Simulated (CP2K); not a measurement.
**PBE/TZV2P-MOLOPT-PBE-GTH (core potential) run of C4H8 (isobutene)**

What is the energy change on altering one bond length of C4H8 (isobutene) at PBE/TZV2P-MOLOPT-PBE-GTH (core potential)? 

The results are computed with CP2K 2026.2.

**Measured values to compare with.**

NIST CCCBDB quotes, for the gas: dipole moment 0.5 D.

The results are compared with them further down.

## 1. The system as given

The species is C4H8 (12 atoms), meant as a singlet with charge 0. SMILES: `C=C(C)C`. Geometry: relaxed at PBE0-D4/def2-TZVP.

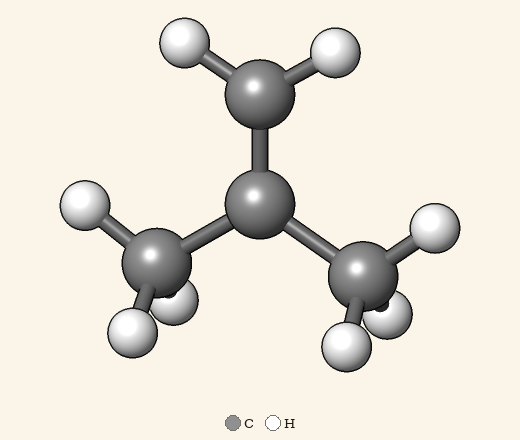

Viewed from a chosen angle; carbon grey, hydrogen white.

## 2. A single-point energy at PBE/TZV2P-MOLOPT-PBE-GTH (core potential)

Input file molecule.xyz:

```xyz
12

C     -0.574120     1.411480    -0.250890
C     -0.080110     0.196690    -0.034980
C      0.052960    -0.375770     1.340390
C      0.379100    -0.686080    -1.151630
H     -0.665480     1.815140    -1.253360
H     -0.904100     2.041770     0.567700
H     -0.516670    -1.306910     1.430310
H     -0.299190     0.318290     2.104310
H      1.096630    -0.627710     1.556930
H     -0.178340    -1.628870    -1.155760
H      0.254300    -0.208180    -2.123920
H      1.435040    -0.949860    -1.029100
```

Input file job.inp:

```
&GLOBAL
  PROJECT_NAME job
  RUN_TYPE ENERGY
  PRINT_LEVEL MEDIUM
&END GLOBAL
&FORCE_EVAL
  METHOD QS
  &DFT
    BASIS_SET_FILE_NAME BASIS_MOLOPT_UZH
    POTENTIAL_FILE_NAME POTENTIAL_UZH
    &QS
      METHOD GPW
      EPS_DEFAULT 1.0E-10
    &END QS
    &MGRID
      CUTOFF 400
      REL_CUTOFF 50
      NGRIDS 4
    &END MGRID
    &POISSON
      PERIODIC NONE
      POISSON_SOLVER MULTIPOLE
    &END POISSON
    &SCF
      SCF_GUESS ATOMIC
      EPS_SCF 1.0E-06
      MAX_SCF 80
      ADDED_MOS 5
      &DIAGONALIZATION
        ALGORITHM STANDARD
      &END DIAGONALIZATION
      &MIXING
        METHOD DIRECT_P_MIXING
        ALPHA 0.4
      &END MIXING
    &END SCF
    &XC
      &XC_FUNCTIONAL PBE
      &END XC_FUNCTIONAL
    &END XC
    &PRINT
      &MOMENTS
        PERIODIC F
        REFERENCE COM
        MAX_MOMENT 1
      &END MOMENTS
      &MO ON
        ENERGIES T
        OCCUPATION_NUMBERS T
        NDIGITS 6
        &EACH
          QS_SCF 0
        &END EACH
        ADD_LAST NUMERIC
      &END MO
      &HIRSHFELD OFF
      &END HIRSHFELD
    &END PRINT
  &END DFT
  &SUBSYS
    &CELL
      ABC 9.3 10.7 11.2
      PERIODIC NONE
    &END CELL
    &TOPOLOGY
      COORD_FILE_NAME molecule.xyz
      COORD_FILE_FORMAT XYZ
      &CENTER_COORDINATES
      &END CENTER_COORDINATES
    &END TOPOLOGY
    &KIND C
      BASIS_SET TZV2P-MOLOPT-PBE-GTH-q4
      POTENTIAL GTH-PBE-q4
    &END KIND
    &KIND H
      BASIS_SET TZV2P-MOLOPT-PBE-GTH-q1
      POTENTIAL GTH-PBE-q1
    &END KIND
  &END SUBSYS
&END FORCE_EVAL
```

Command:

```sh
$ OMP_NUM_THREADS=1 cp2k.psmp -i job.inp > job.out 2>&1
```

Standard output:

```text
CP2K| version string:                                       CP2K version 2026.2
[...]
 GLOBAL| Method name                                                        CP2K
[...]
 GLOBAL| Run type                                                         ENERGY
[...]
 DFT| Spin restricted Kohn-Sham (RKS) calculation                            RKS
 DFT| Multiplicity                                                             1
[...]
 DFT| Charge                                                                   0
[...]
 FUNCTIONAL| PBE:
 QS| Method:                                                                 GPW
[...]
 QS| Density cutoff [a.u.]:                                                200.0
[...]
 QS| Relative density cutoff [a.u.]:                                        25.0
[...]
                             - Atoms:                                         12
[...]
                             - Spherical basis functions:                    228
[...]
 Number of electrons:                                                         24
[...]
     1 P_Mix/Diag. 0.40E+00    1.7     0.83965107       -26.8259408522 -2.68E+01
[...]
    13 DIIS/Diag.  0.93E-06    1.8     0.00000098       -27.4995448178 -3.11E-11
  *** SCF run converged in    13 steps ***
[...]
  Overlap energy of the core charge distribution:               0.00000352696132
  Self energy of the core charge distribution:                -64.57729166324559
  Core Hamiltonian energy:                                     20.78130243907064
  Hartree energy:                                              26.15198909178321
  Exchange-correlation energy:                                 -9.85554821236989
  Total energy:                                               -27.49954481780032
[...]
                     Mulliken Population Analysis
 #  Atom  Element  Kind  Atomic population                           Net charge
       1     C        1          4.095689                             -0.095689
       2     C        1          3.509850                              0.490150
       3     C        1          3.940665                              0.059335
       4     C        1          3.940709                              0.059291
       5     H        2          1.057730                             -0.057730
       6     H        2          1.057717                             -0.057717
       7     H        2          1.067873                             -0.067873
       8     H        2          1.063372                             -0.063372
       9     H        2          1.067673                             -0.067673
      10     H        2          1.067899                             -0.067899
      11     H        2          1.063261                             -0.063261
      12     H        2          1.067562                             -0.067562
[...]
  Dipole moment [Debye]
    X=  0.2339305E+00 Y= -0.5618767E+00 Z=  0.9877495E-01  Total=      0.6165918
 ENERGY| Total FORCE_EVAL ( QS ) energy [hartree]            -27.499544817800317
[...]
```

It took 25 s on 1 thread of Arm Neoverse V1, shared host; peak memory 0.89 GiB.

## 3. The distorted shape

Input file calc.inp:

```
&FORCE_EVAL
 METHOD QUICKSTEP
 &DFT
  BASIS_SET_FILE_NAME BASIS_MOLOPT_UZH
  POTENTIAL_FILE_NAME POTENTIAL_UZH
  CHARGE 0
  MULTIPLICITY 1
  ! Quickstep
  &QS
   METHOD GPW
   EPS_DEFAULT 1.0E-10
  &END QS
  ! plane-wave cutoff in Ry
  &MGRID
   CUTOFF 400
   REL_CUTOFF 50
   NGRIDS 4
  &END MGRID
  &POISSON
   PERIODIC NONE
   POISSON_SOLVER MULTIPOLE
  &END POISSON
  &SCF
   SCF_GUESS ATOMIC
   EPS_SCF 1.0E-06
   MAX_SCF 30
   &OT ON
    MINIMIZER DIIS
    PRECONDITIONER FULL_ALL
   &END OT
   &OUTER_SCF
    EPS_SCF 1.0E-06
    MAX_SCF 8
   &END OUTER_SCF
  &END SCF
  ! functional
  &XC
   &XC_FUNCTIONAL PBE
   &END XC_FUNCTIONAL
  &END XC
  ! extra output
  &PRINT
   &MOMENTS
    PERIODIC F
    REFERENCE COM
    MAX_MOMENT 1
   &END MOMENTS
   &MO_CUBES
    NLUMO 1
    NHOMO -1
    WRITE_CUBE F
   &END MO_CUBES
   &HIRSHFELD OFF
   &END HIRSHFELD
  &END PRINT
 &END DFT
 ! atoms, cell and kinds
 &SUBSYS
  &CELL
   ABC [angstrom] 9.5 10.9 11.6
   PERIODIC NONE
  &END CELL
  &COORD
   C     -0.711887     1.676319     0.084115
   C     -0.217877     0.461529     0.300025
   C     -0.084807    -0.110931     1.675395
   C      0.379100    -0.686080    -1.151630
   H     -0.803247     2.079979    -0.918355
   H     -1.041867     2.306609     0.902705
   H     -0.654437    -1.042071     1.765315
   H     -0.436957     0.583129     2.439315
   H      0.958863    -0.362871     1.891935
   H     -0.178340    -1.628870    -1.155760
   H      0.254300    -0.208180    -2.123920
   H      1.435040    -0.949860    -1.029100
  &END COORD
  &TOPOLOGY
   &CENTER_COORDINATES
   &END CENTER_COORDINATES
  &END TOPOLOGY
  &KIND C
   BASIS_SET TZV2P-MOLOPT-PBE-GTH-q4
   POTENTIAL GTH-PBE-q4
  &END KIND
  &KIND H
   BASIS_SET TZV2P-MOLOPT-PBE-GTH-q1
   POTENTIAL GTH-PBE-q1
  &END KIND
 &END SUBSYS
&END FORCE_EVAL
&GLOBAL
 PROJECT calc
 RUN_TYPE ENERGY
 PRINT_LEVEL MEDIUM
&END GLOBAL
```

Command:

```sh
$ OMP_NUM_THREADS=1 cp2k.psmp calc.inp > calc.out
```

Standard output, shortened:

```text
CP2K| version string:                                       CP2K version 2026.2
[...]
 GLOBAL| Method name                                                        CP2K
[...]
 GLOBAL| Run type                                                         ENERGY
[...]
 DFT| Spin restricted Kohn-Sham (RKS) calculation                            RKS
 DFT| Multiplicity                                                             1
[...]
 DFT| Charge                                                                   0
[...]
 FUNCTIONAL| PBE:
 QS| Method:                                                                 GPW
[...]
 QS| Density cutoff [a.u.]:                                                200.0
[...]
 QS| Relative density cutoff [a.u.]:                                        25.0
[...]
                             - Atoms:                                         12
[...]
                             - Spherical basis functions:                    228
[...]
 Number of electrons:                                                         24
[...]
     1 OT DIIS     0.15E+00    1.7     0.12735049       -24.2699945132 -2.43E+01
[...]
     4 OT DIIS     0.15E+00    1.8     0.00000029       -27.4503091257 -1.89E-10
  *** SCF run converged in     4 steps ***
[...]
  Overlap energy of the core charge distribution:               0.00000350679042
  Self energy of the core charge distribution:                -64.57729166324559
  Core Hamiltonian energy:                                     20.39226896485489
  Hartree energy:                                              26.45842653955386
  Exchange-correlation energy:                                 -9.72371647364189
  Total energy:                                               -27.45030912568831
[...]
                     Mulliken Population Analysis
 #  Atom  Element  Kind  Atomic population                           Net charge
       1     C        1          4.096954                             -0.096954
       2     C        1          3.686148                              0.313852
       3     C        1          3.943976                              0.056024
       4     C        1          3.970704                              0.029296
[...]
  Dipole moment [Debye]
    X=  0.1539340E+00 Y= -0.4033891E+00 Z=  0.2552180E+00  Total=      0.5015523
[...]
 HOMO - LUMO gap [eV] :    5.679170
 ENERGY| Total FORCE_EVAL ( QS ) energy [hartree]            -27.450309125688307
[...]
```

It took 65 s on 1 thread of Arm Neoverse V1, shared host; peak memory 0.93 GiB.

## 4. What came out

At PBE/TZV2P-MOLOPT-PBE-GTH (core potential):

| quantity | value |
| --- | --- |
| first shape: total energy | -27.49954 Eh |
| first shape: dipole moment | 0.62 D |
| first shape: HOMO energy | -5.87 eV |
| first shape: LUMO energy | -0.37 eV |
| first shape: HOMO–LUMO gap | 5.50 eV |
| distorted shape: total energy | -27.45031 Eh |
| distorted shape: dipole moment | 0.50 D |
| distorted shape: HOMO energy | -6.09 eV |
| distorted shape: LUMO energy | -0.41 eV |
| distorted shape: HOMO–LUMO gap | 5.68 eV |
| energy change with the C2–C4 bond stretched from 1.496 to 1.944 Å | 1.340 eV |

With the C2–C4 bond stretched from 1.496 to 1.944 Å the energy rises by 1.34 eV (31 kcal/mol). The first shape isn't relaxed at this level, so the change isn't measured from a minimum. The measured dipole moment is 0.50 D (NIST CCCBDB); the computed value is 0.12 D (23 %) too high.
